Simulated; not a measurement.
## MgO: single-point calculation

- system: MgO (2 atoms in the cell)
- method: DFT PBE+D3(BJ), scalar-relativistic, plane waves, PAW, PAW set soft_1, no spin polarisation

The structure derives from an entry of the Crystallography Open Database.

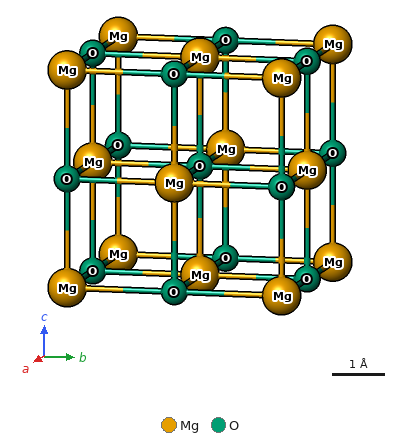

The input geometry (ball-and-stick view of the cell 4 times as large as that of the calculation, set on its symmetry axes, seen slightly off an axis). An atom can appear more than once, as a periodic image.

**Input file**
```yaml
crystal:
  lattice:
    - [0.0, 2.13515, 2.13515]
    - [2.13515, 0.0, 2.13515]
    - [2.13515, 2.13515, 0.0]
  atoms:
    - { symbol: Mg, position: [0.0, 0.0, 0.0] }
    - { symbol: O, position: [0.5, 0.5, 0.5] }
basis:
  ecutwfc: 420
kpoints:
  mp_grid: { grid: [8, 8, 8] }
hamiltonian:
  xc: pbe
  pseudopotentials: { kind: paw, paw: { folder: soft_1 } }
  dispersion: d3bj
scf:
  occupations: { method: gaussian, width: 0.1 }
output:
  forces: true
  stress: true
  eigenvalues: true
```

Machine: 4 threads of Intel Xeon @ 2.50GHz (Skylake/Cascade Lake), 32 GiB of memory available, shared host.

Launch command:
```bash
dft run input.yaml --threads 4 --pin off --max-ram 12288MiB --backend cpu --events-out ev --progress --plain --runs-dir out
```

**Log**
```
Engine: dft, x86_64-unknown-linux-gnu
Pseudopotentials: kind: paw
Pseudopotential: Mg, paw, valence charge 10, recommended cutoff 420 eV (normal), [file]
Pseudopotential: O, paw, valence charge 6, recommended cutoff 420 eV (normal), [file]
Functional definition: PBE
  parameter kappa = 0.804
  parameter beta = 0.06672455060314922
  exchange = pbe_x(kappa = kappa, mu = beta*pi^2/3)
  correlation = pbe_c(beta = beta)
Crystal: 2 atoms, lattice volume = 19.468 Å³
Basis set: ecut = 420 eV, 339 PW (Γ), exchange–correlation on 48×48×48 points (8 copies of the dense FFT grid, shifted against one another)
Bands: 12, of which v1, the nominal top of the filled ones, is band 8 counted from 1 (7 counted from 0)
Symmetry: 48 space group operations
Space group: Fm-3m (ITA 225), of the structure as read, at distance tolerance 2.7e-5 Å
k-points: 29 of 512
Non-local potential: Mg, projectors of the file, l = 0: 3, l = 1: 2, l = 2: 1
Non-local potential: O, projectors of the file, l = 0: 2, l = 1: 2, l = 2: 1
PAW form: soft (Blöchl's): semilocal exchange-correlation on the pseudo side does not see the compensation charge
PAW one-centre angular grid: Mg, 110 points (default); XC on 64 Gauss nodes
PAW one-centre angular grid: O, 110 points (default); XC on 64 Gauss nodes
Initial density: superposition of atomic densities (chi_scale 0.1, normalization cell, long waves kept (reshape's long-wave potential 0.00 eV rms))
Initial wavefunctions: pseudopotential atomic-orbital guess
Functional: x = pbe(κ = 0.804, μ = 0.2195149727645171), c = pbe(β = 0.06672455060314922)
SCF iter   1: F=—  HF=-2494.667464 eV  |F-HF|=—  |Δ(HF+E_count)|=         —  Δρ=7.04e-2  dr2=5.05e-1  ethr=3.10e-3  ⟨swp⟩=5.9  Hψ=2108  notcnv=0
preconditioner: auto → none  [insulator: Δε(μ)=3.971 eV  Ē_g=17.841 eV  σ=0.100 eV  W_gap=1.00  n_scr=8 (ndim 8)  ℏωp=23.8 eV  f_vac=0.000  D(μ)=0.00/eV (n_scr^D=0)  ε∞_Penn≈2.8]
SCF iter   2: F=—  HF=-2494.649469 eV  |F-HF|=—  |Δ(HF+E_count)|=   1.80e-2  Δρ=2.76e-2  dr2=9.08e-2  ethr=3.10e-3  ⟨swp⟩=2.9  Hψ=793  notcnv=0
SCF iter   3: F=—  HF=-2494.697375 eV  |F-HF|=—  |Δ(HF+E_count)|=   4.79e-2  Δρ=5.38e-3  dr2=4.50e-3  ethr=5.67e-4  ⟨swp⟩=2.9  Hψ=657  notcnv=0
SCF iter   4: F=—  HF=-2494.700528 eV  |F-HF|=—  |Δ(HF+E_count)|=   3.15e-3  Δρ=4.54e-4  dr2=3.59e-5  ethr=2.81e-5  ⟨swp⟩=2.0  Hψ=472  notcnv=0
SCF iter   5: F=—  HF=-2494.700521 eV  |F-HF|=—  |Δ(HF+E_count)|=   7.52e-6  Δρ=3.68e-5  dr2=1.32e-7  ethr=2.24e-7  ⟨swp⟩=2.8  Hψ=601  notcnv=0
SCF iter   6: F=-2494.700521 eV  HF=-2494.700521 eV  |F-HF|=2.72e-9  |Δ(HF+E_count)|=   3.14e-9  Δρ=7.10e-6  dr2=5.99e-9  ethr=6.25e-10  ⟨swp⟩=5.4  Hψ=1560  notcnv=0
SCF 1 converged in 6 iterations: F = -2494.700521 eV  dr2 = 5.99e-9
  greatest PAW one-centre occupation: 1.000 electrons in one spin orbital (limit 2), on the Mg atom at site 0 (counted from 0), in its partial waves of l = 0
```

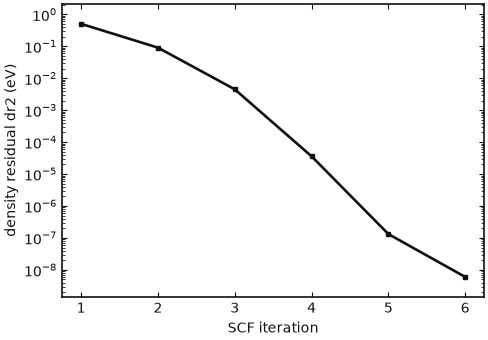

Convergence of the self-consistent field: density residual dr2 against the SCF iteration. The residual falls at every step.

```
SCF converged after 6 iterations
Free energy (F): -2494.700521 eV
Harris-Foulkes:  -2494.700521 eV  (|F-HF|=2.72e-9)
Internal energy: -2494.700521 eV  (E = F + TS)
E sigma→0 (E₀):  -2494.700521 eV
Fermi energy:    9.738232 eV
--- Per-component energies (eV) ---
  E_band       = -302.143093
  E_kinetic    = 242.404509
  E_local      = -1718.939085  (includes V_loc(G=0)·N_el)
  E_nonlocal   = 246.825426
  E_hartree    = 571.109234
  E_xc         = -100.294349
  E_vxc        = -128.467762  (∫ρ·V_xc dr)
  E_paw        = -463.462487  (= ΣΔE_a)
  E_vpaw       = -86.187274  (= ΣTr[D̂ρ^β])
  E_aug_tail   = 0.000668  (compensation charges beyond the density's cutoff)
  E_ewald      = -1271.782415
  E_disp       = -0.562022  (pairwise vdW)
  E_smearing   = -0.000000  (= −TS)
  E_closure    = 0.000000  (closes the sum)
  Σ components = -2494.700521   (vs F -2494.700521, Δ=0.00e0)
--- Forces (eV/Å), atoms counted from 1 ---
  atom   1  Mg    -0.00000000    -0.00000000    -0.00000000
  atom   2  O      0.00000000    -0.00000000     0.00000000
  max |Σ_I F_I| component: 1.41e-29 eV/Å
--- Stress (GPa, compression-positive) ---
       -6.371559      -0.000000      -0.000000
       -0.000000      -6.371559       0.000000
       -0.000000       0.000000      -6.371559
  P = ⅓ Tr σ = -6.3716 GPa (-63.716 kbar)
--- Band table (eV; the first three rows and the last of 29) ---
  k-point 0: bands = ["-64.8763", "-31.6025", "-31.6025", "-31.6025", "-9.4863", "7.5591", "7.5591", "7.5591", "11.9149", "23.1405", "23.1405", "23.1405"]
  k-point 1: bands = ["-64.8753", "-31.6133", "-31.6036", "-31.6036", "-9.3298", "6.6224", "7.4634", "7.4634", "12.8317", "21.4692", "23.4722", "23.4722"]
  k-point 2: bands = ["-64.8728", "-31.6391", "-31.6063", "-31.6063", "-8.9259", "4.9845", "7.2441", "7.2441", "14.2941", "19.8810", "23.8935", "23.8935"]
  k-point 28: bands = ["-64.8670", "-31.6458", "-31.6458", "-31.6286", "-8.0065", "4.7541", "4.7541", "5.8695", "18.9396", "18.9396", "19.2447", "22.5699"]
```

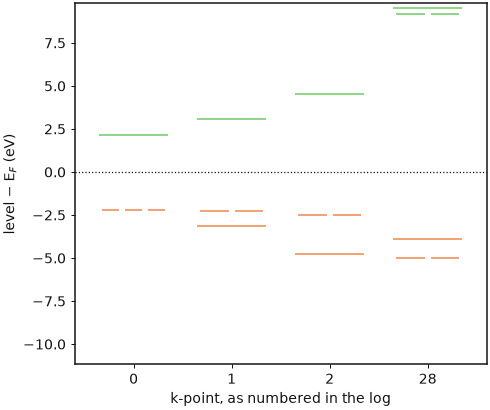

Kohn–Sham levels near the Fermi level (dotted) at the few k-points that the log prints; levels within 0.02 eV of each other stand side by side. Among these points the highest filled and lowest empty levels are 4.36 eV apart, which is the gap on the mesh.

**Key numbers**

- outcome: converged
- space group (tolerance 0.01 Å): Fm-3m (225)
- electrons treated: 16
- free energy: −2494.7005 eV
- Fermi energy: 9.738 eV
- gap on the k-point mesh: 4.36 eV
- pressure: −6.37 GPa
- largest force (length of the vector): under 0.001 eV/Å
- peak memory: 0.3 GiB

**Notes**

The cell is under a tension of 6.4 GPa at this level, so it is not at its equilibrium volume.
